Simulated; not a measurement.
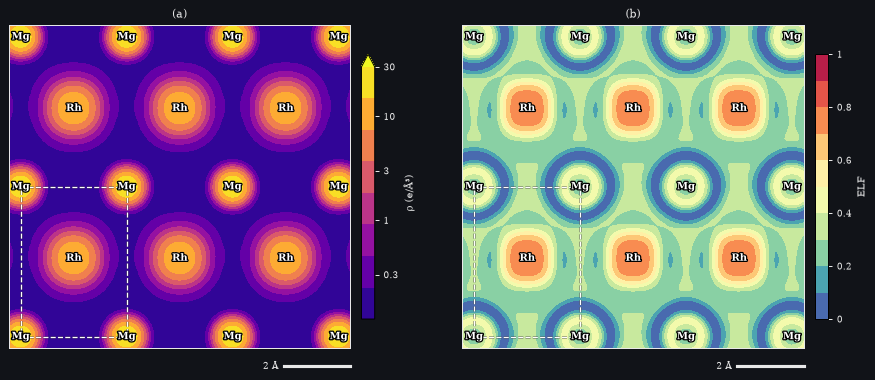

*MgRh. (a) valence electron density; (b) ELF on the (011̄) plane of the conventional cell.*

Space group P4mm; changed on purpose from its base cell (mode 4 frozen in at -0.122 Å, equal normal strain along x, y and z +0.0250); not relaxed (largest force 0.6 eV/Å); computed pressure about −6 GPa in this cell; computed without spin polarisation.

The calculation used DFT PBE, scalar-relativistic, plane waves, PAW.

Core electrons are frozen (PAW), and the valence fields are smoothed inside the atomic spheres.

```
CELL_PARAMETERS angstrom
0.00000 3.20017 0.00000
0.00000 0.00000 3.20017
3.20017 0.00000 0.00000
ATOMIC_POSITIONS crystal
Mg 0.00000 0.00000 0.96092
Rh 0.50000 0.50000 0.50923
```

Read the bonding off the picture.

Answer.
- The section cuts through Mg and Rh sites.
- Mg–Rh (2.69 Å): ρ is about 0.25 e/Å³ halfway; the ELF is about 0.30 at the midpoint.
- Mg–Rh (2.86 Å): the density is about 0.19 e/Å³ at the midpoint, with its minimum of 0.13 e/Å³ about 1.1 Å from Mg; the ELF is about 0.30 at the midpoint: no shared electron pair shows on this line.
- Between the atoms the lowest density in this plane is 0.11 e/Å³.
- The features right at Rh lie inside the PAW spheres, where the map follows smoothed inner orbitals and isn't to be read closely.

Does the calculation make it a metal, or give it a gap?

Answer. It is metallic or semimetallic at this level of theory: no gap opens.

The PBE single point behind this (2 atoms in its input) took 36 s of wall time on one thread of Arm Neoverse N1, with a peak memory of 0.47 GiB. Command: `dft run input.yaml --threads 1 --pin off --max-ram 2048MiB --backend cpu --events-out ev --progress --plain --runs-dir out`. The host was shared, so the time is rough. The program was a development build.
